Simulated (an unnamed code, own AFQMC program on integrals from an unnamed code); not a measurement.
# Al2H+ (triplet): AFQMC on the coupled-cluster ladder, 6-31G, part 2 of 2

unnamed code, Gaussian basis, and an in-house AFQMC program on its integrals; all values are calculated; 6-31G, frozen cores. Earlier steps stand in the parts before.

### 10 CCSDT(Q) on UHF

Input file in.yaml:

```yaml
crystal:
  periodic: [false, false, false]
  atoms:
    - {symbol: Al, position_ang: [0.000000, 0.000000, 0.352569]}
    - {symbol: Al, position_ang: [0.000000, 0.000000, -2.324369]}
    - {symbol: H, position_ang: [0.000000, 0.000000, 1.971799]}
basis:
  gaussian: {orbitals: 6-31G}
total_charge: 1
magnetization: {spin_polarized: true, initial_magnetization: 2}
correlation: {method: ccsdt_q, electrons: outside_noble_gas}
```

Launch:

```sh
dft run in.yaml --threads 1 --pin off --events-out ev --progress --plain --max-ram 1382MiB
```

What it wrote, cut to the lines that bear on the results:

```text
Functional definition: HF
  name "HF"
  cite "Fock, Z. Phys. 61, 126 (1930) doi:10.1007/BF01340294"
  parent pbe
[...]
539 factors; integrals over basis functions are off by at most 1.4e-7 eV
[...]
mean field -13171.89227673 eV, -484.0581129407 hartree, gradient 1.3e-6 eV, S^2 2.027004; 8 other end points of the search recorded, 0 dependent functions left out
determinant -13171.89227673 eV, -484.0581129407 hartree, with singles and doubles -13173.64558193 eV, -484.1225457182 hartree
determinant -13169.52683311 eV, -483.9711844910 hartree, with singles and doubles -13171.22994126 eV, -484.0337725609 hartree
determinant -13169.46146616 eV, -483.9687822998 hartree, with singles and doubles -13171.56558253 eV, -484.0461071503 hartree
determinant -13169.34935410 eV, -483.9646622575 hartree, with singles and doubles -13171.25906954 eV, -484.0348430055 hartree
10 core orbitals not correlated: weight in the atoms' cores, before any rotation towards them, 1.000 or more for the frozen orbitals, at most 0.000 for the correlated occupied ones
reference -13171.89227673 eV, -484.0581129407 hartree; 4, 2 occupied and 14, 16 virtual orbitals, 539 factors
second order -1.07967586 eV of doubles, -0.00000000 eV of singles
cycle   1  -1.42812457 eV  change   -3.5e-1 eV  update   7.8e-2
[...]
cycle  19  -1.83401648 eV  change   -2.3e-7 eV  update   1.3e-7
perturbative correction -0.00258345 eV, -0.0000949401 hartree
Total energy: -13173.72887667 eV, -484.1256067435 hartree
```

Wall time 2.2 s (1 thread of Arm Neoverse V1, shared host).

From the report: ⟨S²⟩ of the determinant 2.027 (pure triplet: 2.00); correlation -1.8366 eV; T1 0.063; largest double amplitude 0.15.

### 11 CCSDTQ on UHF

in.yaml: that of step 10 with these lines changed.

```diff
@@ -10,2 +10,2 @@
 magnetization: {spin_polarized: true, initial_magnetization: 2}
-correlation: {method: ccsdt_q, electrons: outside_noble_gas}
+correlation: {method: ccsdtq, electrons: outside_noble_gas}
```

The command is unchanged.

What it wrote, cut to the lines that bear on the results:

```text
Functional definition: HF
  name "HF"
  cite "Fock, Z. Phys. 61, 126 (1930) doi:10.1007/BF01340294"
  parent pbe
[...]
539 factors; integrals over basis functions are off by at most 1.4e-7 eV
[...]
mean field -13171.89227673 eV, -484.0581129407 hartree, gradient 1.3e-6 eV, S^2 2.027004; 8 other end points of the search recorded, 0 dependent functions left out
determinant -13171.89227673 eV, -484.0581129407 hartree, with singles and doubles -13173.64558193 eV, -484.1225457182 hartree
determinant -13169.52683311 eV, -483.9711844910 hartree, with singles and doubles -13171.22994126 eV, -484.0337725609 hartree
determinant -13169.46146616 eV, -483.9687822998 hartree, with singles and doubles -13171.56558253 eV, -484.0461071503 hartree
determinant -13169.34935410 eV, -483.9646622575 hartree, with singles and doubles -13171.25906954 eV, -484.0348430055 hartree
10 core orbitals not correlated: weight in the atoms' cores, before any rotation towards them, 1.000 or more for the frozen orbitals, at most 0.000 for the correlated occupied ones
reference -13171.89227673 eV, -484.0581129407 hartree; 4, 2 occupied and 14, 16 virtual orbitals, 539 factors
second order -1.07967586 eV of doubles, -0.00000000 eV of singles
cycle   1  -1.42812457 eV  change   -3.5e-1 eV  update   7.8e-2
[...]
cycle  19  -1.83755137 eV  change   -6.2e-7 eV  update   2.8e-7
Total energy: -13173.72982811 eV, -484.1256417081 hartree
```

Run time: 9.5 s. Hardware: 1 thread of Arm Neoverse V1, shared host.

From the report: ⟨S²⟩ of the determinant 2.027 (pure triplet: 2.00); correlation -1.8376 eV; T1 0.063; largest double amplitude 0.15.

### 12 Phaseless AFQMC, single-determinant trial on UHF

It reads the integrals that the CCSD(T) run on this determinant wrote.

Launch:

```sh
afqmc ham --method phaseless --trial hf --walkers 360 --populations 1 --least-time 40 --time-step 0.005 --steps-per-block 20 --equilibration-blocks 112 --max-blocks 600 --target-error 0.00087 --factor-cut 1e-05 --start spin_pure --seed 9978 --taylor-order 6
```

What it wrote:

```text
orbitals 18  electrons 4 2  factors 102 of 308
reference energy -484.05811081 Eh
CCSD correlation -0.06443353 Eh in 13 cycles, weight of the determinant in the CISD state 0.8741
energy of the start -484.058558 Eh
 block  time / (1/Eh)  mean weight  energy / Eh
     1     0.100  1.0002  -484.064245
     2     0.200  1.0002  -484.069340
     3     0.300  0.9999  -484.073743
     4     0.400  1.0003  -484.078557
     5     0.500  1.0002  -484.081299
     6     0.600  1.0004  -484.083767
     7     0.700  1.0002  -484.086676
     8     0.800  0.9999  -484.089921
     9     0.900  1.0001  -484.092300
    10     1.000  1.0000  -484.094527
    13     1.300  0.9996  -484.099464
    25     2.500  1.0001  -484.110845
    37     3.700  1.0000  -484.116354
    49     4.900  0.9998  -484.115920
    61     6.100  1.0001  -484.119025
    73     7.300  0.9999  -484.121934
    85     8.500  1.0000  -484.115580
    97     9.700  1.0001  -484.119533
   109    10.900  1.0000  -484.116507
   121    12.100  0.9999  -484.125321
   133    13.300  0.9994  -484.126944
   145    14.500  0.9999  -484.126138
   157    15.700  0.9999  -484.124025
   169    16.900  1.0001  -484.123725
   181    18.100  0.9998  -484.119944
   193    19.300  1.0003  -484.125621
   205    20.500  1.0004  -484.122519
   217    21.700  1.0001  -484.120462
   229    22.900  0.9997  -484.122854
   241    24.100  0.9997  -484.119238
   253    25.300  0.9999  -484.121562
   265    26.500  0.9997  -484.115523
   277    27.700  1.0000  -484.122409
   289    28.900  1.0001  -484.118685
   301    30.100  1.0004  -484.118190
   313    31.300  1.0002  -484.118953
   325    32.500  0.9999  -484.120561
   337    33.700  1.0004  -484.124102
   349    34.900  1.0002  -484.112674
   361    36.100  0.9999  -484.125782
   373    37.300  0.9995  -484.121120
   385    38.500  1.0000  -484.125408
   397    39.700  1.0002  -484.125669
   409    40.900  0.9998  -484.120279
   421    42.100  1.0003  -484.118190
   433    43.300  1.0002  -484.121017
   445    44.500  1.0001  -484.113627
   457    45.700  1.0005  -484.120254
   469    46.900  1.0002  -484.122998
   481    48.100  0.9999  -484.121396
   493    49.300  1.0000  -484.125527
   505    50.500  1.0003  -484.122305
blocks merged  error / Eh  count
     1  0.000174  400
     2  0.000237  200
     4  0.000317  100
     8  0.000411  50
    16  0.000519  25
    32  0.000600  12
energy -484.121710 +/- 0.000519 Eh
```

Hardware: 1 thread of Arm Neoverse V1, shared host.

Energy -13173.6228 ± 0.0141 eV. The run doesn't count as converged. Caveats: constraint bias not in the error; error not settled.

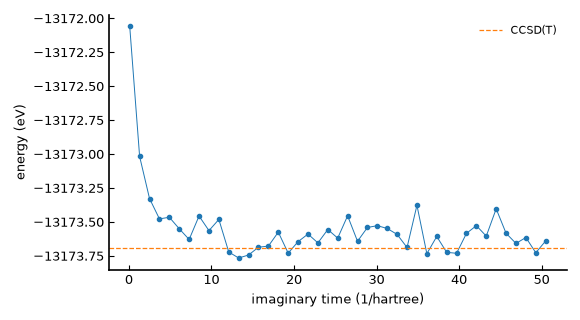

Block energies along the walk.

### 13 Free-projection AFQMC, CISD trial on UHF

It reads the integrals that the CCSD(T) run on this determinant wrote.

Launch:

```sh
afqmc ham --method free --trial cisd --walkers 180 --time-step 0.03 --max-blocks 80 --target-error 0.00029 --factor-cut 1e-05 --seed 9033 --times 0,0.3,0.6,1.2,1.8,2.4,3.6,4.8,6 --taylor-order 8
```

What it wrote:

```text
orbitals 18  electrons 4 2  factors 102 of 308
reference energy -484.05811081 Eh
CCSD correlation -0.06443353 Eh in 13 cycles, weight of the determinant in the CISD state 0.8741
repeat  energy at the last time / Eh  error
    10  -484.125556  0.000277
    20  -484.125528  0.000160
    30  -484.125424  0.000144
time / (1/Eh)  energy / Eh  error  mean overlap
  0.00  -484.122556  0.000037  1.1446
  0.30  -484.123224  0.000040  1.1488
  0.60  -484.123687  0.000053  1.1526
  1.20  -484.124457  0.000051  1.1501
  1.80  -484.124878  0.000083  1.1541
  2.40  -484.125124  0.000094  1.1513
  3.60  -484.125318  0.000097  1.1606
  4.80  -484.125246  0.000109  1.1818
  6.00  -484.125421  0.000139  1.1696
energy -484.125421 +/- 0.000139 Eh
```

Energy -13173.7238 ± 0.0038 eV. Caveats: remainder of the start not in the error.

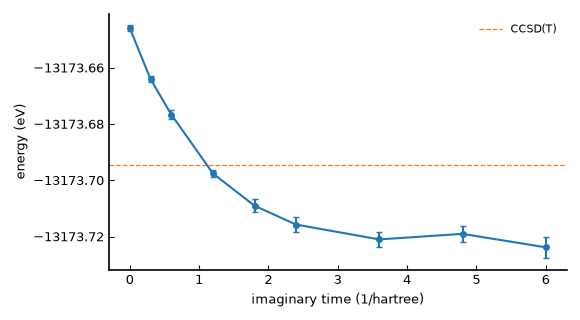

Energy against projection time, with error bars.

### 14 Phaseless AFQMC, first-order trial on UHF (settings varied)

It reads the integrals that the CCSD(T) run on this determinant wrote.

Launch:

```sh
afqmc ham --method phaseless --trial mp1 --walkers 80 --populations 1 --least-time 40 --time-step 0.005 --steps-per-block 50 --equilibration-blocks 24 --max-blocks 240 --target-error 0.00058 --factor-cut 1e-06 --start determinant --seed 6663 --taylor-order 6
```

What it wrote:

```text
orbitals 18  electrons 4 2  factors 118 of 308
reference energy -484.05811081 Eh
CCSD correlation -0.06443357 Eh in 13 cycles, weight of the determinant in the CISD state 0.8741
energy of the start -484.097788 Eh
 block  time / (1/Eh)  mean weight  energy / Eh
     1     0.250  0.9999  -484.101927
     2     0.500  1.0001  -484.104740
     3     0.750  0.9998  -484.107852
     4     1.000  1.0005  -484.111102
     5     1.250  1.0005  -484.111294
     6     1.500  1.0005  -484.112199
     7     1.750  1.0005  -484.112226
     8     2.000  1.0006  -484.113233
     9     2.250  1.0002  -484.113627
    10     2.500  1.0000  -484.116311
    13     3.250  1.0003  -484.121610
    17     4.250  0.9998  -484.119003
    21     5.250  1.0000  -484.121678
    25     6.250  1.0005  -484.122565
    29     7.250  1.0002  -484.122755
    33     8.250  1.0000  -484.119525
    37     9.250  1.0003  -484.120073
    41    10.250  0.9997  -484.118720
    45    11.250  1.0007  -484.122406
    49    12.250  1.0003  -484.123909
    53    13.250  0.9999  -484.123325
    57    14.250  0.9986  -484.126803
    61    15.250  1.0011  -484.127051
    65    16.250  0.9999  -484.125270
    69    17.250  0.9997  -484.128339
    73    18.250  1.0005  -484.126736
    77    19.250  0.9995  -484.130215
    81    20.250  0.9995  -484.128255
    85    21.250  1.0004  -484.123613
    89    22.250  1.0001  -484.124062
    93    23.250  1.0002  -484.129984
    97    24.250  1.0011  -484.125791
   101    25.250  0.9997  -484.128897
   105    26.250  1.0004  -484.124329
   109    27.250  1.0002  -484.124807
   113    28.250  1.0005  -484.120062
   117    29.250  0.9996  -484.123230
   121    30.250  0.9996  -484.126425
   125    31.250  0.9991  -484.127385
   129    32.250  1.0001  -484.123829
   133    33.250  0.9992  -484.126892
   137    34.250  0.9999  -484.127957
   141    35.250  1.0003  -484.125516
   145    36.250  0.9998  -484.126463
   149    37.250  0.9991  -484.127657
   153    38.250  1.0006  -484.125311
   157    39.250  0.9999  -484.125800
   161    40.250  1.0003  -484.125148
   165    41.250  1.0000  -484.123352
   169    42.250  1.0012  -484.120920
   173    43.250  1.0012  -484.120564
   177    44.250  0.9993  -484.121457
   181    45.250  1.0007  -484.128294
blocks merged  error / Eh  count
     1  0.000224  160
     2  0.000298  80
     4  0.000389  40
     8  0.000486  20
    16  0.000590  10
energy -484.124714 +/- 0.000486 Eh
```

Energy -13173.7046 ± 0.0132 eV. Caveats: constraint bias not in the error. The error still grows with block length (0.0106 to 0.0161 eV), so the bar may be too small.

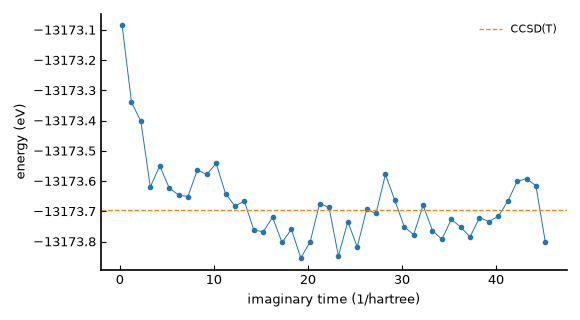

Block energies along the walk.

### 15 All levels side by side

The full CI on restricted orbitals is not used as the yardstick for these unrestricted rows.

On the UHF determinant, counted from CCSDTQ (a yardstick, not exact):

```csv
level,energy (eV),from CCSDTQ (meV),statistical error (meV)
HF,-13171.8922,+1837.6,
MP2,-13172.9719,+757.9,
CCSD,-13173.6455,+84.3,
CCSD(T),-13173.6944,+35.4,
CCSDT(Q),-13173.7289,+1.0,
CCSDTQ,-13173.7298,0.0,
"Free-projection AFQMC, CISD trial, step 0.03, 180 walkers",-13173.7238,+6.0,3.8
"Phaseless AFQMC, first-order trial, step 0.005, 80 walkers",-13173.7046,+25.3,13.2
```

The functionals' totals stand on their own zeros and serve differences with other points: PBE -13191.652 eV; r2SCAN -13197.488 eV; PBE0 -13192.817 eV; B3LYP -13200.150 eV; wB97M-V -13197.976 eV; B2PLYP -13192.188 eV.

### 16 Results

The summary covers parts 1 to 2.

```
                                            quantity           value
                          CCSD(T) on UHF from CCSDTQ       +35.4 meV
Free-projection AFQMC, CISD trial on UHF from CCSDTQ  +6.0 ± 3.8 meV
```

What this shows: Free projection has no constraint; at the last time it gives +6.0 ± 3.8 meV, and from a start that isn't spin pure other spins can mix in. Error bars are statistical and leave out the constraint, the time step and what remains of the start.
